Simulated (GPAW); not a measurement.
**Ge K-edge XANES of Ca3GeO (Pm-3m)**

How does the Ge K edge of Ca3GeO (Pm-3m) move when the bonds are compressed or stretched?

Program: GPAW 26.7.0. Level of theory: X-ray absorption from dipole matrix elements to empty bands, plane-wave PAW LDA. Results are calculated unless marked as measured.

## 1. The structure

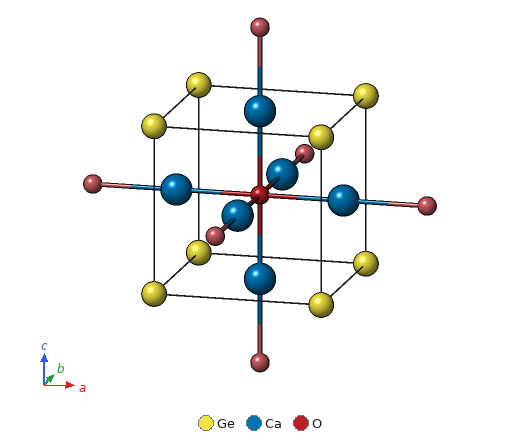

The cell as given, slightly off an axis (germanium yellow, calcium blue, oxygen red). Some periodic images of atoms are drawn too.

As a file:

```cif
data_structure
_symmetry_space_group_name_H-M 'P 1'
_symmetry_Int_Tables_number 1
_cell_length_a 4.7280
_cell_length_b 4.7280
_cell_length_c 4.7280
_cell_angle_alpha 90.000
_cell_angle_beta 90.000
_cell_angle_gamma 90.000
_cell_volume 105.69
loop_
_atom_site_label
_atom_site_type_symbol
_atom_site_fract_x
_atom_site_fract_y
_atom_site_fract_z
_atom_site_occupancy
Ge1 Ge 0.00000 0.00000 0.00000 1
Ca2 Ca 0.50000 0.00000 0.50000 1
Ca3 Ca 0.00000 0.50000 0.50000 1
Ca4 Ca 0.50000 0.50000 0.00000 1
O5 O 0.50000 0.50000 0.50000 1
```

## 2. The field without a hole

The ground state comes first: it tells whether the system has a gap, which decides how the excited electron is treated.

File scf.py:

```python
import numpy as np
from ase import Atoms
from ase.parallel import parprint, paropen
from gpaw import GPAW, PW, FermiDirac, Mixer, MixerDif, setup_paths
from gpaw.test import gen
setup_paths.insert(0, '.')
gen('Ge', name='nch1s', xcname='LDA', corehole=(1, 0, 0), write_xml=True)
from gpaw.mpi import world
world.barrier()

atoms = Atoms('GeCa3O',
    cell=[[4.728, 0, 0],
     [0, 4.728, 0],
     [0, 0, 4.728]],
    scaled_positions=[[0, 0, 0],
     [0.5, 0, 0.5],
     [0, 0.5, 0.5],
     [0.5, 0.5, 0],
     [0.5, 0.5, 0.5]],
    pbc=True)
atoms.calc = calc = GPAW(legacy_gpaw=True, mode=PW(500), xc='LDA', setups={0: 'nch1s'},
    kpts={'size': (5, 5, 5), 'gamma': True}, occupations=FermiDirac(0.05),
    charge=0, mixer=Mixer(0.1, 5, 50), maxiter=150,
    convergence={'density': 0.0001}, txt='scf.txt')
energy = atoms.get_potential_energy() + calc.get_reference_energy()
ef = calc.get_fermi_level()
out = dict(energy=energy, fermi=ef, forces=atoms.get_forces().tolist())
parprint(f'all-electron energy {energy:.4f} eV, Fermi level {ef:.4f} eV')
ev = np.array([[calc.get_eigenvalues(k, s) for k in range(len(calc.get_ibz_k_points()))] for s in range(calc.get_number_of_spins())])
out['homo'], out['lumo'], out['counts'] = ev[ev < ef].max(), ev[ev > ef].min(), sorted(set((ev < ef).sum((0, 2)).tolist()))
out['filled'] = (ev[:, 0] < ef).sum(1).tolist()
import json
with paropen('out.json', 'w') as f:
    json.dump(out, f)
```

Run with:

```
$ OMP_NUM_THREADS=1 mpirun -n 2 gpaw python scf.py
```

Numbers of over 12 decimals in the logs are rounded to 6 here.

Output:

```text
Input parameters:
  convergence: {density: 0.0001}
  kpts: {gamma: True,
         size: (5, 5, 5)}
  maxiter: 150
  mixer: {backend: pulay,
          beta: 0.1,
          method: separate,
          nmaxold: 5,
          weight: 50}
  mode: {ecut: 500.0,
         name: pw}
  occupations: {fixmagmom: False,
                name: fermi-dirac,
                width: 0.05}
  setups: {0: nch1s}

Initialize ...

[... PAW data sets ...]

Reference energy: -114444.964349  # eV

Spin-paired calculation

[... convergence settings ...]
Symmetries present (total): 48
  [... symmetry matrices ...]

125 k-points: 5 x 5 x 5 Monkhorst-Pack grid
10 k-points in the irreducible part of the Brillouin zone
       k-points in crystal coordinates                weights
   0:     0.00000000    0.00000000    0.00000000          1/125
   1:     0.20000000    0.00000000    0.00000000          6/125
   2:     0.20000000    0.20000000    0.00000000         12/125
   3:     0.20000000    0.20000000    0.20000000          8/125
   4:     0.40000000    0.00000000    0.00000000          6/125
   5:     0.40000000    0.20000000    0.00000000         24/125
   6:     0.40000000    0.20000000    0.20000000         24/125
   7:     0.40000000    0.40000000    0.00000000         12/125
   8:     0.40000000    0.40000000    0.20000000         24/125
   9:     0.40000000    0.40000000    0.40000000          8/125

Wave functions: Plane wave expansion
  Cutoff energy: 500.000 eV
  Number of coefficients (min, max): 2668, 2721
  Pulay-stress correction: 0.000000 eV/Ang^3 (de/decut=0.000000)
  Using FFTW library
  Wavefunction extrapolation:
    Improved wavefunction reuse through dual PAW basis

Occupation numbers: Fermi-Dirac:
  width: 0.0500  # eV

Eigensolver
   Davidson(niter=2)

Densities:
  Coarse grid: 25*25*25 grid
  Fine grid: 50*50*50 grid
  Total Charge: 0.000000

Density mixing:
  Method: separate
  Backend: pulay
  Linear mixing parameter: 0.1
  old densities: 5
  Width of damping distribution: 1.1
  Damping of long wavelength oscillations: 50

[... Hamiltonian set-up ...]
Number of atoms: 5
Number of atomic orbitals: 23
Number of bands in calculation: 23
Number of valence electrons: 40
Bands to converge: occupied

... initialized

Initializing position-dependent things.

Density initialized from atomic densities
Creating initial wave functions:
  23 bands from LCAO basis set

Positions:
   0 Ge     0.000000    0.000000    0.000000    ( 0.0000,  0.0000,  0.0000)
   1 Ca     2.364000    0.000000    2.364000    ( 0.0000,  0.0000,  0.0000)
   2 Ca     0.000000    2.364000    2.364000    ( 0.0000,  0.0000,  0.0000)
   3 Ca     2.364000    2.364000    0.000000    ( 0.0000,  0.0000,  0.0000)
   4 O      2.364000    2.364000    2.364000    ( 0.0000,  0.0000,  0.0000)

Unit cell:
           periodic     x           y           z      points  spacing
  1. axis:    yes    4.728000    0.000000    0.000000    25     0.1891
  2. axis:    yes    0.000000    4.728000    0.000000    25     0.1891
  3. axis:    yes    0.000000    0.000000    4.728000    25     0.1891

  Lengths:   4.728000   4.728000   4.728000
  Angles:   90.000000  90.000000  90.000000

Effective grid spacing dv^(1/3) = 0.1891

iter:   1   -26.851458
iter:   2   -26.404453   -0.47  -1.07
iter:   3   -26.026395   -0.73  -1.21
iter:   4   -26.064163   -1.44  -1.41
iter:   5   -26.058294   -2.23  -1.53
iter:   6   -26.058078c  -2.18  -2.15
iter:   7   -26.060314c  -3.14  -2.54
iter:   8   -26.056097c  -3.55  -2.46
iter:   9   -26.053739c  -3.54  -2.67
iter:  10   -26.053834c  -4.37  -3.06
iter:  11   -26.053854c  -4.73  -3.12
iter:  12   -26.053909c  -4.52  -3.48
iter:  13   -26.053872c  -5.36  -3.32
iter:  14   -26.053850c  -5.65  -3.55
iter:  15   -26.053836c  -5.44  -3.73
iter:  16   -26.053837c  -6.15  -4.37c
iter:  17   -26.053837c  -6.65  -4.40c
iter:  18   -26.053837c  -6.79  -4.44c
iter:  19   -26.053837c  -7.31  -4.28c
iter:  20   -26.053838c  -6.79  -4.59c
iter:  21   -26.053837c  -7.24  -4.50c
iter:  22   -26.053837c  -7.92c -4.82c

Converged after 22 iterations.

Dipole moment: (-0.000000, -0.000000, -0.000000) |e|*Ang

Energy contributions relative to reference atoms: (reference = -114444.964349)

Kinetic:        +14.952524
Potential:       -5.171621
External:        +0.000000
XC:             -33.962328
Entropy (-ST):   -0.002741
Local:           -1.871041
SIC:             +0.000000
--------------------------
Free energy:    -26.055207
Extrapolated:   -26.053837

Showing only first 2 kpts
 Kpt  Band  Eigenvalues  Occupancy
  0    18      6.17190    1.55906
  0    19      6.24233    0.92731
  0    20      6.24233    0.92731
  0    21      6.24233    0.92731

  1    18      5.73864    1.99990
  1    19      5.73864    1.99990
  1    20      6.47352    0.01683
  1    21      6.97103    0.00000

Fermi level: 6.23505

No gap
No difference between direct/indirect transitions

Forces in eV/Ang:
  0 Ge    0.00000   -0.00000   -0.00000
  1 Ca   -0.00000    0.00000    0.00000
  2 Ca    0.00000    0.00000    0.00000
  3 Ca   -0.00000    0.00000    0.00000
  4 O     0.00000    0.00000    0.00000
Scalar-relativistic atomic LDA calculation for Ge (Germanium, Z=32)
Core hole in 1s state (1s occupation: 2.0)
600 radial gridpoints.
|------------------------------------------------|
|------------------------------------------------|
[... the atom generator's iteration count ...]

Energy contributions:
-------------------------
Kinetic:    +2131.696277
XC:           -76.507741
Potential:  -4150.554705
-------------------------
Total:      -2095.366170

state      eigenvalue         ekin         rmax
-----------------------------------------------
1s^2.0 :  -401.842866   515.090131        0.031
2s^2.0 :   -50.305902    98.964053        0.176
2p^6.0 :   -44.029760    96.564637        0.141
3s^2.0 :    -6.161413    22.614711        0.543
3p^6.0 :    -4.240727    20.252387        0.543
3d^10.0:    -1.086330    14.971427        0.502
4s^2.0 :    -0.438785     2.517022        1.731
4p^2.0 :    -0.148734     1.354017        2.197
-----------------------------------------------
(units: Bohr and Hartree)

Generating PAW setup
Kinetic energy of the core from tauc = 2147.271331
Cutoffs:
rc(s)=1.900
rc(p)=1.900
rc(d)=1.900
rc(vbar)=1.710
rc(comp)=1.900
rc(nct)=1.900

Kinetic energy of the core states: 2123.954199
Charge: 0.0
Core electrons: 28.0
Valence electrons: 4.0
Pseudo-core charge: 2.362372
Shape function alpha=2.770
Pseudo-electron charge 6.607509
state    eigenvalue         norm
--------------------------------
4s(2) :    -0.438785     1.111852
*s    :     0.561215
4p(2) :    -0.148734     1.010717
*p    :     0.851266
*d    :     0.000000
--------------------------------

Diagonalizing with gridspacing h=0.050

state   all-electron     PAW
-------------------------------
4s:      -0.438785    -0.439067
4p:      -0.148734    -0.148919
*d:                    0.033272
*f:                    0.068661
-------------------------------
all-electron energy -114471.0182 eV, Fermi level 6.2350 eV
```

It took 10 s on 2 MPI ranks of Intel Xeon 6975P-C (Granite Rapids), shared host; peak memory 0.2 GiB; 20 s of CPU time.

The mesh shows no gap, so the system is treated as a metal and the core electron is put at the Fermi level (neutral cell).

## 3. Reference energy of the supercell

The photon energy needs a difference of total energies, so the cell and mesh of the coming hole run are first run without a hole.

scf.py, as its differences from that of step 2:

```diff
@@ -10,14 +10,19 @@
 
-atoms = Atoms('GeCa3O',
-    cell=[[4.728, 0, 0],
-     [0, 4.728, 0],
-     [0, 0, 4.728]],
+atoms = Atoms('Ge2Ca6O2',
+    cell=[[4.728, 0, 4.728],
+     [0, 4.728, 4.728],
+     [-4.728, 0, 4.728]],
     scaled_positions=[[0, 0, 0],
      [0.5, 0, 0.5],
+     [0.5, 0, 0],
+     [0, 0, 0.5],
+     [0, 0.5, 0],
+     [0.5, 0.5, 0.5],
      [0, 0.5, 0.5],
      [0.5, 0.5, 0],
-     [0.5, 0.5, 0.5]],
+     [0.25, 0.5, 0.75],
+     [0.75, 0.5, 0.25]],
     pbc=True)
 atoms.calc = calc = GPAW(legacy_gpaw=True, mode=PW(500), xc='LDA', setups={0: 'nch1s'},
-    kpts={'size': (5, 5, 5), 'gamma': True}, occupations=FermiDirac(0.05),
+    kpts={'size': (4, 4, 4), 'gamma': True}, occupations=FermiDirac(0.1),
     charge=0, mixer=Mixer(0.1, 5, 50), maxiter=150,
```

Output:

```text
Input parameters:
  convergence: {density: 0.0001}
  kpts: {gamma: True,
         size: (4, 4, 4)}
  maxiter: 150
  mixer: {backend: pulay,
          beta: 0.1,
          method: separate,
          nmaxold: 5,
          weight: 50}
  mode: {ecut: 500.0,
         name: pw}
  occupations: {fixmagmom: False,
                name: fermi-dirac,
                width: 0.1}
  setups: {0: nch1s}

Initialize ...

[...]
4s(2) :    -0.438785     1.111852
*s    :     0.561215
4p(2) :    -0.148734     1.010717
*p    :     0.851266
*d    :     0.000000
--------------------------------

Diagonalizing with gridspacing h=0.050

state   all-electron     PAW
-------------------------------
4s:      -0.438785    -0.439067
4p:      -0.148734    -0.148919
*d:                    0.033272
*f:                    0.068661
-------------------------------
all-electron energy -228942.0753 eV, Fermi level 6.2442 eV
[key lines of the parts left out:]
Converged after 24 iterations.
Dipole moment: (0.000000, -0.000000, -0.000000) |e|*Ang
Free energy:    -52.153490
Fermi level: 6.24419
```

It took 35 s on 2 MPI ranks; peak memory 0.28 GiB; 70 s of CPU time.

Reference energy: -228942.075 eV with the cores included.

(Continued in part 2 of 3.)

[Banner, clock and machine lines of the logs are left out without a mark of their own.]

[Logs are printed without paths, hosts, clocks, repeated set-up lines and the standing remarks that a program may print on its own settings, such as how far it seeks lower states.]

[Hosts, paths, dates, database ids (printed as entryN), source tags and the programs' standing remarks are cut or masked in the printed files.]

[Lists of maxima count a maximum above −3 eV only where it reaches 4 % of the highest in the window and stands out from its surroundings by 2 % of it (1.5 % where it reaches 55 %); shoulders and weaker maxima are passed over, and of the rest the first, up to two pre-edge ones and the few strongest are named.]
